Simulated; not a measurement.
**ScF3 (Pm-3m): Sc_i (4-fold void), q = +1**

One charge state (+1) of a self-interstitial in ScF3 (Pm-3m), run in a cell of 48 host atoms with 1 Sc put in.

Method: plane-wave PAW DFT, LDA and PBEsol; relaxation and single points of a defect supercell at fixed charge in a uniform background.

### 1. The starting structure

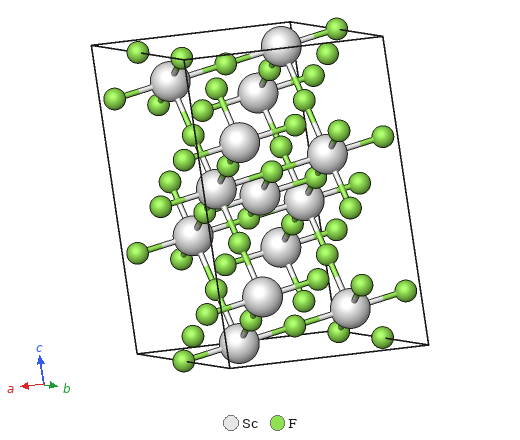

Start, viewed from a free direction; scandium white, fluorine green. Bonds to atoms that aren't drawn are left out. Some periodic images of atoms are drawn too.

The cell holds 49 atoms: 13 Sc and 36 F. Its edges and angles: a = 8.884 Å, b = 8.884 Å, c = 11.238 Å, α = 71.6°, β = 71.6°, γ = 66.4°. It derives from ScF3 (space group Pm-3m). Nearest the centre at fractional (0.251, 0.749, 0.375): Sc49 at 0.00 Å, F20 at 1.98 Å, F11 at 1.98 Å, F9 at 1.99 Å, F21 at 1.99 Å, Sc5 at 2.80 Å, Sc3 at 2.81 Å, Sc6 at 2.81 Å. The cell carries charge +1.

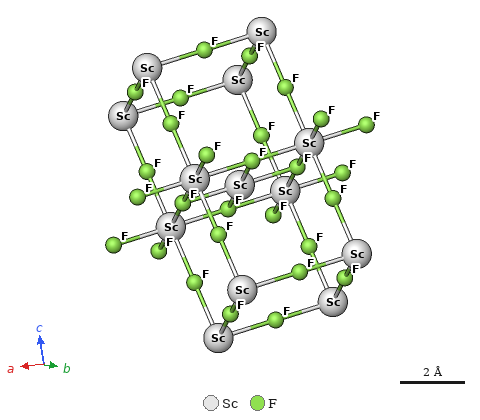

The atoms within 5 Å of the centre.

Screening for the image-charge correction: ε∞ = 2.28, ε0 = 7.95, computed on the host (DFPT, LDA).

The cell's shortest repeat is 8.9 Å.

### 2. Relaxing the atoms, LDA

The atoms start from small random displacements. Forces are taken at one point at (¼, ¼, ¼). The cell holds 1 electron fewer than the neutral one, with a uniform background that keeps it neutral on the whole.

The input, qp1.relax/input.yaml:

```yaml
crystal:
  lattice:
    - [-2.80940476, 4.86603183, 6.88161698]
    - [5.61880952, 5.0e-08, 6.88161701]
    - [5.61880952, 9.73206357, -7.0e-08]
  atoms:
    - { symbol: Sc, position: [0.0, 0.0, 0.0] }
    - { symbol: Sc, position: [0.0, 0.33333333, 0.16666667] }
    - { symbol: Sc, position: [0.0, 0.66666667, 0.33333333] }
    - { symbol: Sc, position: [0.5, 0.16666667, 0.08333333] }
    - { symbol: Sc, position: [0.5, 0.5, 0.25] }
    - { symbol: Sc, position: [0.5, 0.83333333, 0.41666667] }
    - { symbol: F, position: [1.75e-06, 0.16666491, 0.08333421] }
    - { symbol: F, position: [1.75e-06, 0.49999825, 0.25000088] }
    - { symbol: F, position: [1.75e-06, 0.83333158, 0.41666754] }
    - { symbol: F, position: [0.50000175, 0.33333158, 0.16666754] }
    - { symbol: F, position: [0.50000175, 0.66666491, 0.33333421] }
    - { symbol: F, position: [0.50000175, 0.99999825, 8.8e-07] }
    - { symbol: F, position: [0.49999825, 1.75e-06, 0.25000088] }
    - { symbol: F, position: [0.49999825, 0.33333509, 0.41666754] }
    - { symbol: F, position: [0.49999825, 0.66666842, 0.08333421] }
    - { symbol: F, position: [0.99999825, 0.16666842, 0.33333421] }
    - { symbol: F, position: [0.99999825, 0.50000175, 8.8e-07] }
    - { symbol: F, position: [0.99999825, 0.83333509, 0.16666754] }
    - { symbol: F, position: [0.25, 0.25, 0.12499825] }
    - { symbol: F, position: [0.25, 0.58333333, 0.29166491] }
    - { symbol: F, position: [0.25, 0.91666667, 0.45833158] }
    - { symbol: F, position: [0.75, 0.08333333, 0.04166491] }
    - { symbol: F, position: [0.75, 0.41666667, 0.20833158] }
    - { symbol: F, position: [0.75, 0.75, 0.37499825] }
    - { symbol: Sc, position: [0.0, 0.0, 0.5] }
    - { symbol: Sc, position: [0.0, 0.33333333, 0.66666667] }
    - { symbol: Sc, position: [0.0, 0.66666667, 0.83333333] }
    - { symbol: Sc, position: [0.5, 0.16666667, 0.58333333] }
    - { symbol: Sc, position: [0.5, 0.5, 0.75] }
    - { symbol: Sc, position: [0.5, 0.83333333, 0.91666667] }
    - { symbol: F, position: [1.75e-06, 0.16666491, 0.58333421] }
    - { symbol: F, position: [1.75e-06, 0.49999825, 0.75000088] }
    - { symbol: F, position: [1.75e-06, 0.83333158, 0.91666754] }
    - { symbol: F, position: [0.50000175, 0.33333158, 0.66666754] }
    - { symbol: F, position: [0.50000175, 0.66666491, 0.83333421] }
    - { symbol: F, position: [0.50000175, 0.99999825, 0.50000088] }
    - { symbol: F, position: [0.49999825, 1.75e-06, 0.75000088] }
    - { symbol: F, position: [0.49999825, 0.33333509, 0.91666754] }
    - { symbol: F, position: [0.49999825, 0.66666842, 0.58333421] }
    - { symbol: F, position: [0.99999825, 0.16666842, 0.83333421] }
    - { symbol: F, position: [0.99999825, 0.50000175, 0.50000088] }
    - { symbol: F, position: [0.99999825, 0.83333509, 0.66666754] }
    - { symbol: F, position: [0.25, 0.25, 0.62499825] }
    - { symbol: F, position: [0.25, 0.58333333, 0.79166491] }
    - { symbol: F, position: [0.25, 0.91666667, 0.95833158] }
    - { symbol: F, position: [0.75, 0.08333333, 0.54166491] }
    - { symbol: F, position: [0.75, 0.41666667, 0.70833158] }
    - { symbol: F, position: [0.75, 0.75, 0.87499825] }
    - { symbol: Sc, position: [0.250965, 0.749035, 0.374517] }
  host:
    repeats: [1, 1, 2]
    atoms:
      - { symbol: Sc, position: [0.0, 0.0, 0.0] }
      - { symbol: Sc, position: [0.0, 0.33333333, 0.33333333] }
      # ... 22 more atoms of the perfect host
total_charge: 1
basis:
  ecutwfc: 420
  xc_grid: 2
hamiltonian:
  xc: lda
kpoints:
  mp_grid: { grid: [1, 1, 1], shift: [0.25, 0.25, 0.25] }
scf:
  occupations: { method: fixed }
  max_iter: 100
output:
  forces: true
  charged_corrections:
    epsilon: 2.28
    static_epsilon: 7.95
    defect_position: [0.250965, 0.749035, 0.374517]
relax:
  f_tol: 0.02
  max_steps: 80
  random_displacement: { seed: 2139 }
checkpoint:
  write: "../qp1.relax.run"
  compress: false
  write_wavefunctions: true
  write_every: 100000
```

The run is started by

```console
> dft run input.yaml --threads 4 --pin off --max-ram 6594MiB --backend cpu --events-out ev --progress --plain --runs-dir out
```

Numbers of over 12 decimals in the logs are rounded to 6 here.

The log of the run:

```text
[... repeated set-up lines and file paths are left out, and long positions are rounded to six places ...]
Engine: dft, aarch64-unknown-linux-gnu
Pseudopotentials: kind: paw
Pseudopotential: Sc, paw, valence charge 11, recommended cutoff 420 eV (normal), Sc.paw
Pseudopotential: F, paw, valence charge 7, recommended cutoff 420 eV (normal), F.paw
Functional definition: SPW92
  exchange = slater_x
  correlation = pw_c
Crystal: 49 atoms, lattice volume = 752.610 Å³
Basis set: ecut = 420 eV, 14745 PW (Γ), exchange–correlation on 120×120×160 points (8 copies of the dense FFT grid, shifted against one another)
Bands: 246, of which v1, the nominal top of the filled ones, is band 197 counted from 1 (196 counted from 0)
Symmetry: 1 space group operations
k-points: 1
Non-local potential: Sc, projectors of the file, l = 0: 3, l = 1: 2, l = 2: 3, l = 3: 1
Non-local potential: F, projectors of the file, l = 0: 2, l = 1: 2, l = 2: 1
PAW form: soft (Blöchl's): semilocal exchange-correlation on the pseudo side does not see the compensation charge
PAW frozen core: Sc, regenerated for the run's functional, and the local potential with it (the file was generated under x = pbe(κ = 0.804, μ = 0.219515), c = pbe(β = 0.066725))
PAW frozen core: F, regenerated for the run's functional, and the local potential with it (the file was generated under x = pbe(κ = 0.804, μ = 0.219515), c = pbe(β = 0.066725))
PAW one-centre angular grid: Sc, 590 points (default); XC on 64 Gauss nodes
PAW one-centre angular grid: F, 110 points (default); XC on 64 Gauss nodes
Initial density: superposition of atomic densities (neutral atoms scaled as one to the charged cell's electrons: chi_scale 0, normalization atom), corrected by the library's trained network
Initial wavefunctions: pseudopotential atomic-orbital guess
Functional: x = slater, c = lda
SCF iter   1: F=—  HF=-55824.149462 eV  |F-HF|=—  |Δ(HF+E_count)|=         —  Δρ=1.57e-2  dr2=1.76e0  ethr=1.77e-3  ⟨swp⟩=3.0  Hψ=683  notcnv=0  defer=44
preconditioner: auto → Resta (q_TF=auto, 2.449 Å⁻¹)  ε∞=3.3  [insulator: Δε(μ)=0.675 eV  Ē_g=17.165 eV  n_scr=198 (ndim 8)  ℏωp=26.0 eV  f_vac=0.275  ε∞_Penn≈3.3]
SCF iter   2: F=—  HF=-55823.689810 eV  |F-HF|=—  |Δ(HF+E_count)|=   4.60e-1  Δρ=7.22e-3  dr2=2.99e-1  ethr=4.47e-4  ⟨swp⟩=2.0  Hψ=363  notcnv=0  defer=46
SCF iter   3: F=—  HF=-55823.613016 eV  |F-HF|=—  |Δ(HF+E_count)|=   7.68e-2  Δρ=3.03e-3  dr2=1.07e-1  ethr=7.58e-5  ⟨swp⟩=2.0  Hψ=402  notcnv=0  defer=47
SCF iter   4: F=—  HF=-55823.588839 eV  |F-HF|=—  |Δ(HF+E_count)|=   2.42e-2  Δρ=1.12e-3  dr2=1.38e-2  ethr=2.71e-5  ⟨swp⟩=3.0  Hψ=408  notcnv=0  defer=47
SCF iter   5: F=—  HF=-55823.589260 eV  |F-HF|=—  |Δ(HF+E_count)|=   4.21e-4  Δρ=8.27e-4  dr2=6.00e-3  ethr=3.49e-6  ⟨swp⟩=3.0  Hψ=463  notcnv=0  defer=47
SCF iter   6: F=—  HF=-55823.590862 eV  |F-HF|=—  |Δ(HF+E_count)|=   1.60e-3  Δρ=8.39e-4  dr2=2.38e-3  ethr=1.52e-6  ⟨swp⟩=2.0  Hψ=404  notcnv=0  defer=47
SCF iter   7: F=—  HF=-55823.590784 eV  |F-HF|=—  |Δ(HF+E_count)|=   7.79e-5  Δρ=3.12e-4  dr2=4.34e-4  ethr=6.05e-7  ⟨swp⟩=2.0  Hψ=405  notcnv=0  defer=47
SCF iter   8: F=—  HF=-55823.590882 eV  |F-HF|=—  |Δ(HF+E_count)|=   9.79e-5  Δρ=1.00e-4  dr2=6.64e-5  ethr=1.10e-7  ⟨swp⟩=2.0  Hψ=315  notcnv=0  defer=47
SCF iter   9: F=-55823.590929 eV  HF=-55823.590924 eV  |F-HF|=4.74e-6  |Δ(HF+E_count)|=   4.19e-5  Δρ=2.68e-5  dr2=5.99e-6  ethr=2.54e-9  ⟨swp⟩=2.0  Hψ=763  notcnv=0
SCF 1 converged in 9 iterations: F = -55823.590929 eV  dr2 = 5.99e-6
  greatest PAW one-centre occupation: 0.998 electrons in one spin orbital (limit 2), on the Sc atom at site 26 (counted from 0), in its partial waves of l = 0
relax step   1: F+E_penalty+E_count = -55823.59092873 eV  Δ(F+E_penalty+E_count) = +0.000e0 eV  max|allowed force component| = 3.924e0 eV/Å  Δτ_max = 0.0000 Å  (9 SCF iters, dr2 threshold 1.00e-5 eV, accepted)
[... the SCF cycles and remarks between the steps are left out from here to the last step ...]
relax step   2: F+E_penalty+E_count = -55825.34419667 eV  Δ(F+E_penalty+E_count) = -1.753e0 eV  max|allowed force component| = 1.844e0 eV/Å  Δτ_max = 0.1194 Å  (8 SCF iters, dr2 threshold 1.00e-4 eV, accepted)
relax step   3: F+E_penalty+E_count = -55826.02702103 eV  Δ(F+E_penalty+E_count) = -6.828e-1 eV  max|allowed force component| = 3.705e-1 eV/Å  Δτ_max = 0.1493 Å  (7 SCF iters, dr2 threshold 1.00e-4 eV, accepted)
relax step   4: F+E_penalty+E_count = -55826.19225346 eV  Δ(F+E_penalty+E_count) = -1.652e-1 eV  max|allowed force component| = 3.587e-1 eV/Å  Δτ_max = 0.1950 Å  (8 SCF iters, dr2 threshold 8.58e-6 eV, accepted)
relax step   5: F+E_penalty+E_count = -55826.36782300 eV  Δ(F+E_penalty+E_count) = -1.756e-1 eV  max|allowed force component| = 2.920e-1 eV/Å  Δτ_max = 0.1979 Å  (10 SCF iters, dr2 threshold 8.04e-6 eV, accepted)
relax step   6: F+E_penalty+E_count = -55826.57659170 eV  Δ(F+E_penalty+E_count) = -2.088e-1 eV  max|allowed force component| = 3.335e-1 eV/Å  Δτ_max = 0.2000 Å  (8 SCF iters, dr2 threshold 5.65e-5 eV, accepted)
relax step   7: F+E_penalty+E_count = -55826.76251969 eV  Δ(F+E_penalty+E_count) = -1.859e-1 eV  max|allowed force component| = 2.479e-1 eV/Å  Δτ_max = 0.1963 Å  (8 SCF iters, dr2 threshold 7.37e-5 eV, accepted)
relax step   8: F+E_penalty+E_count = -55826.81394179 eV  Δ(F+E_penalty+E_count) = -5.142e-2 eV  max|allowed force component| = 2.348e-1 eV/Å  Δτ_max = 0.0914 Å  (7 SCF iters, dr2 threshold 3.40e-5 eV, accepted)
relax step   9: F+E_penalty+E_count = -55826.86628524 eV  Δ(F+E_penalty+E_count) = -5.234e-2 eV  max|allowed force component| = 1.320e-1 eV/Å  Δτ_max = 0.2000 Å  (9 SCF iters, dr2 threshold 3.05e-5 eV, accepted)
relax step  10: F+E_penalty+E_count = -55826.86994574 eV  Δ(F+E_penalty+E_count) = -3.661e-3 eV  max|allowed force component| = 1.749e-1 eV/Å  Δτ_max = 0.0555 Å  (9 SCF iters, dr2 threshold 5.52e-6 eV, accepted)
relax step  11: F+E_penalty+E_count = -55826.86803998 eV  Δ(F+E_penalty+E_count) = +1.906e-3 eV  max|allowed force component| = 2.425e-1 eV/Å  Δτ_max = 0.2000 Å  (8 SCF iters, dr2 threshold 9.68e-6 eV, rejected (line search))
relax step  12: F+E_penalty+E_count = -55826.89157096 eV  Δ(F+E_penalty+E_count) = -2.163e-2 eV  max|allowed force component| = 7.252e-2 eV/Å  Δτ_max = 0.0987 Å  (11 SCF iters, accepted)
relax step  13: F+E_penalty+E_count = -55826.89673739 eV  Δ(F+E_penalty+E_count) = -5.166e-3 eV  max|allowed force component| = 6.900e-2 eV/Å  Δτ_max = 0.0655 Å  (10 SCF iters, dr2 threshold 9.04e-7 eV, accepted)
relax step  14: F+E_penalty+E_count = -55826.89815499 eV  Δ(F+E_penalty+E_count) = -1.418e-3 eV  max|allowed force component| = 3.444e-2 eV/Å  Δτ_max = 0.0196 Å  (7 SCF iters, dr2 threshold 8.18e-7 eV, accepted)
SCF iter   1: F=—  HF=-55826.897864 eV  |F-HF|=—  |Δ(HF+E_count)|=         —  Δρ=4.16e-4  dr2=1.09e-3  ethr=2.10e-6  ⟨swp⟩=4.0  Hψ=475  notcnv=0  defer=47
SCF iter   2: F=—  HF=-55826.897716 eV  |F-HF|=—  |Δ(HF+E_count)|=   1.48e-4  Δρ=2.47e-4  dr2=5.19e-4  ethr=2.76e-7  ⟨swp⟩=3.0  Hψ=413  notcnv=0  defer=47
SCF iter   3: F=—  HF=-55826.897653 eV  |F-HF|=—  |Δ(HF+E_count)|=   6.26e-5  Δρ=1.46e-4  dr2=1.79e-4  ethr=1.32e-7  ⟨swp⟩=3.0  Hψ=390  notcnv=0  defer=43
SCF iter   4: F=—  HF=-55826.897655 eV  |F-HF|=—  |Δ(HF+E_count)|=   1.84e-6  Δρ=6.75e-5  dr2=3.55e-5  ethr=4.55e-8  ⟨swp⟩=2.0  Hψ=351  notcnv=0  defer=42
SCF iter   5: F=—  HF=-55826.898818 eV  |F-HF|=—  |Δ(HF+E_count)|=   1.16e-3  Δρ=2.21e-5  dr2=2.81e-6  ethr=9.00e-9  ⟨swp⟩=2.0  Hψ=353  notcnv=0  defer=42
SCF iter   6: F=—  HF=-55826.898818 eV  |F-HF|=—  |Δ(HF+E_count)|=   1.02e-7  Δρ=7.26e-6  dr2=6.09e-7  ethr=7.14e-10  ⟨swp⟩=3.0  Hψ=356  notcnv=0  defer=42
SCF iter   7: F=—  HF=-55826.898818 eV  |F-HF|=—  |Δ(HF+E_count)|=   2.99e-8  Δρ=3.60e-6  dr2=1.42e-7  ethr=1.54e-10  ⟨swp⟩=3.0  Hψ=353  notcnv=0  defer=42
SCF iter   8: F=-55826.898818 eV  HF=-55826.898818 eV  |F-HF|=1.16e-9  |Δ(HF+E_count)|=   2.09e-9  Δρ=1.68e-6  dr2=2.35e-8  ethr=2.54e-11  ⟨swp⟩=4.0  Hψ=614  notcnv=0
SCF 15 converged in 8 iterations: F = -55826.898818 eV  dr2 = 2.35e-8
relax step  15: F+E_penalty+E_count = -55826.89881827 eV  Δ(F+E_penalty+E_count) = -6.633e-4 eV  max|allowed force component| = 1.601e-2 eV/Å  Δτ_max = 0.0081 Å  (8 SCF iters, accepted)
NSCF: frozen V_eff on 1 k-points
the band table was solved once a step of the walk had ended and its energy, with any forces and stress, was formed, with the checks that follow a solve (1042 applications of the Hamiltonian). They found nothing against the state; [...]
SCF converged after 8 iterations
Free energy (F): -55826.898818 eV
Harris-Foulkes:  -55826.898818 eV  (|F-HF|=1.16e-9)
Internal energy: -55826.898818 eV  (E = F + TS)
E sigma→0 (E₀):  -55826.898818 eV
Fermi energy:    6.338523 eV
--- Per-component energies (eV) ---
  E_band       = -4709.888746
  E_kinetic    = 10801.614656
  E_local      = -41028.442688  (includes V_loc(G=0)·N_el)
  E_nonlocal   = 3787.576969
  E_hartree    = 15474.451915
  E_xc         = -4154.042918
  E_vxc        = -5313.540190  (∫ρ·V_xc dr)
  E_paw        = -18563.723791  (= ΣΔE_a)
  E_vpaw       = -3906.072738  (= ΣTr[D̂ρ^β])
  E_aug_tail   = 0.073246  (compensation charges beyond the density's cutoff)
  E_ewald      = -22152.447265
  E_core_change = 8.041058  (= ΣΔE_core)
  E_smearing   = -0.000000  (= −TS)
  E_closure    = -0.000000  (closes the sum)
  E_deformation_potential = 11.483222  (in the stress; not in F)
  Σ components = -55826.898818   (vs F -55826.898818, Δ=0.00e0)
--- Forces (eV/Å), atoms counted from 1 ---
  atom   1  Sc    -0.00648661    -0.01030894     0.00339067
  atom   2  Sc     0.00333908    -0.00322218    -0.00352857
  atom   3  Sc     0.01447777    -0.00385202    -0.01171623
  [... 1 atom left out ...]
  atom   5  Sc    -0.00608155     0.01600995    -0.00065835
  atom   6  Sc    -0.00496021    -0.00235394     0.00177283
  [... 2 atoms left out ...]
  atom   9  F     -0.00419812    -0.00017663     0.00172829
  [... 1 atom left out ...]
  atom  11  F      0.00002848     0.00104507     0.00422140
  [... 3 atoms left out ...]
  atom  15  F      0.00316104    -0.00374647     0.00354558
  [... 4 atoms left out ...]
  atom  20  F     -0.00351555    -0.00402528     0.00854490
  atom  21  F     -0.00615217    -0.00155548     0.00080897
  [... 3 atoms left out ...]
  atom  25  Sc     0.00417797    -0.00682414    -0.00152811
  [... 23 atoms left out ...]
  atom  49  Sc     0.00405381    -0.00207203    -0.00167882
  max |Σ_I F_I| component: 6.55e-5 eV/Å
--- Charged-cell corrections in eV (Makov–Payne, q = +1.000 e, ε = 7.950) ---
  F (periodic)     = -55826.898818  (uncorrected; the corrections below are reported, never added to it)
  E_corr1          = +0.280885  (monopole, q²α_M/2εL)
  F Makov-Payne    = -55826.617933  (F + E_corr1; no measured alignment; for a localised charge, not one spread in a band: unchecked)
  no potential alignment in this run, which stands beside a crystal: run the host's input off dft write-host-input, and read the two finished runs by dft place-levels (neither reads a slab, a wire or a sheet, whose cell leaves a vacuum)
--- Band table (eV) ---
  k-point 0: bands = ["-45.1284", "-45.1251", "-45.0292", "-44.9811", [... 238 left out ...] "8.8667", "8.9303", "9.0149", "9.0723"]
--- Relaxed structure (15 steps of the walk, 14 accepted, 0 SCFs on fresh bases) ---
  F+E_penalty+E_count = -55826.89881827 eV   max|allowed force component| = 1.601e-2 eV/Å
  atoms:
    - { symbol: Sc, position: [8.423075348269055e-5, 0.005468, -0.003485] }
    - { symbol: Sc, position: [0.004943, 0.328059, 0.168346] }
    - { symbol: Sc, position: [-0.003789, 0.668989, 0.324366] }
    [... 1 atom left out ...]
    - { symbol: Sc, position: [0.509991, 0.495422, 0.239315] }
    - { symbol: Sc, position: [0.501475, 0.838095, 0.418274] }
    [... 2 atoms left out ...]
    - { symbol: F, position: [-0.006149, 0.828594, 0.426589] }
    [... 1 atom left out ...]
    - { symbol: F, position: [0.487861, 0.669967, 0.335484] }
    [... 3 atoms left out ...]
    - { symbol: F, position: [0.516756, 0.662935, 0.076373] }
    [... 4 atoms left out ...]
    - { symbol: F, position: [0.254181, 0.595437, 0.262033] }
    - { symbol: F, position: [0.244313, 0.876449, 0.459171] }
    [... 3 atoms left out ...]
    - { symbol: Sc, position: [-0.012947, 0.010566, 0.502931] }
    [... 23 atoms left out ...]
    - { symbol: Sc, position: [0.243446, 0.640560, 0.438252] }
```

The job ended after 2.2 min (4 threads of Arm Neoverse V2, shared host; peak memory 1.2 GiB).

Step by step:

| step | energy less that of the first step (eV) | largest force component (eV/Å) |
| --- | --- | --- |
| 1 | 0.0000 | 3.9236 |
| 2 | -1.7533 | 1.8439 |
| 3 | -2.4361 | 0.3705 |
| 4 | -2.6013 | 0.3587 |
| 5 | -2.7769 | 0.2920 |
| 6 | -2.9857 | 0.3335 |
| 7 | -3.1716 | 0.2479 |
| 8 | -3.2230 | 0.2348 |
| 9 | -3.2754 | 0.1320 |
| 10 | -3.2790 | 0.1749 |
| 11 | -3.2771 | 0.2425 |
| 12 | -3.3006 | 0.0725 |
| 13 | -3.3058 | 0.0690 |
| 14 | -3.3072 | 0.0344 |
| 15 | -3.3079 | 0.0160 |

Relaxation step 11 was tried and not accepted.

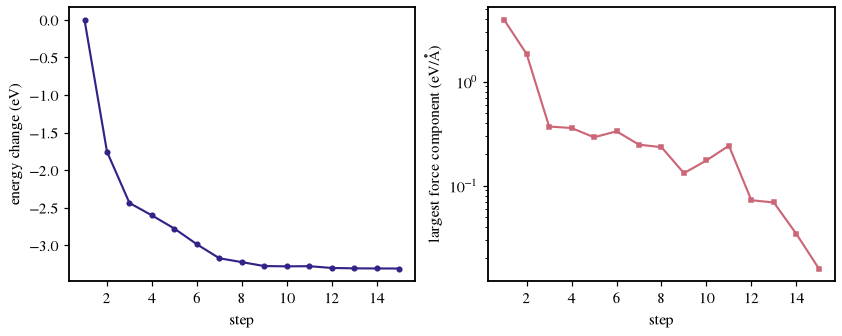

Energy and largest force along the relaxation.

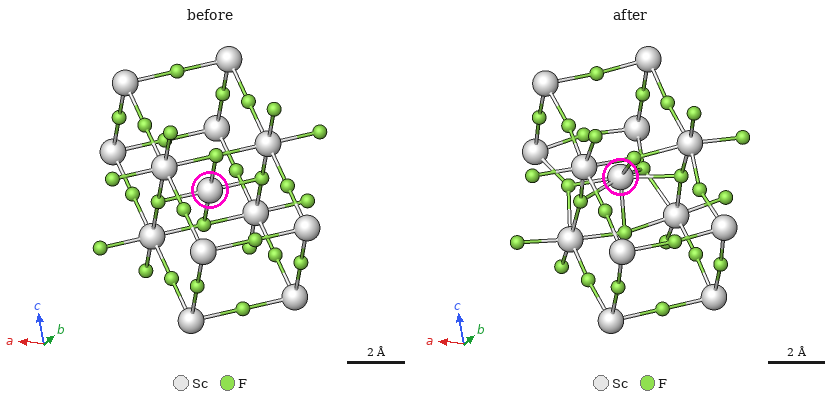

Before and after: the atoms that start within 5 Å of the centre. Sc49, which moves most, is ringed if it is among them.

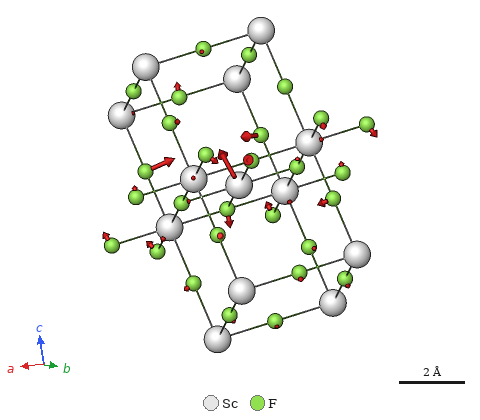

Displacements in the relaxation from the typed sites near the centre, exaggerated, the mean shift taken out; the longest in the cell stands for 1.01 Å.

The atoms that moved most (Å, from the sites as typed, ahead of the random displacement, the mean shift of all atoms taken out):

| atom | dx | dy | dz | length |
| --- | --- | --- | --- | --- |
| Sc49 | -0.236 | 0.581 | -0.790 | 1.009 |
| F14 | 0.639 | -0.111 | -0.090 | 0.655 |
| F41 | -0.129 | 0.334 | 0.512 | 0.625 |
| F21 | -0.211 | -0.022 | -0.308 | 0.373 |
| F20 | -0.116 | -0.270 | 0.120 | 0.318 |
| F16 | -0.285 | 0.049 | 0.015 | 0.290 |
| F46 | 0.060 | -0.236 | 0.120 | 0.272 |
| F47 | -0.003 | -0.214 | 0.166 | 0.271 |

The largest force component ends at 0.0160 eV/Å, within the tolerance of 0.02 eV/Å. The energy fell by 3.31 eV, counted from the randomly displaced start.

Neighbours of Sc49 at the end:

| atom | distance (Å) |
| --- | --- |
| F20 | 2.108 |
| F41 | 2.156 |
| F14 | 2.183 |
| F21 | 2.185 |
| F11 | 2.190 |
| F9 | 2.192 |
| Sc3 | 2.767 |
| Sc5 | 2.881 |

(Part 1 of 2 ends here.)

[Logs are printed without paths, hosts, clocks, repeated set-up lines and the standing remarks that a program may print on its own settings, such as how far it seeks lower states.]

[Hosts, paths, dates, database ids (printed as entryN), source tags and the programs' standing remarks are cut or masked in the printed files.]

[A defect's name tells the site on which it was built; relaxed atoms can leave that site.]

[For some hosts the program warned that the k-mesh of the response run may be too coarse for force constants and the static dielectric constant; such warnings are not shown here.]
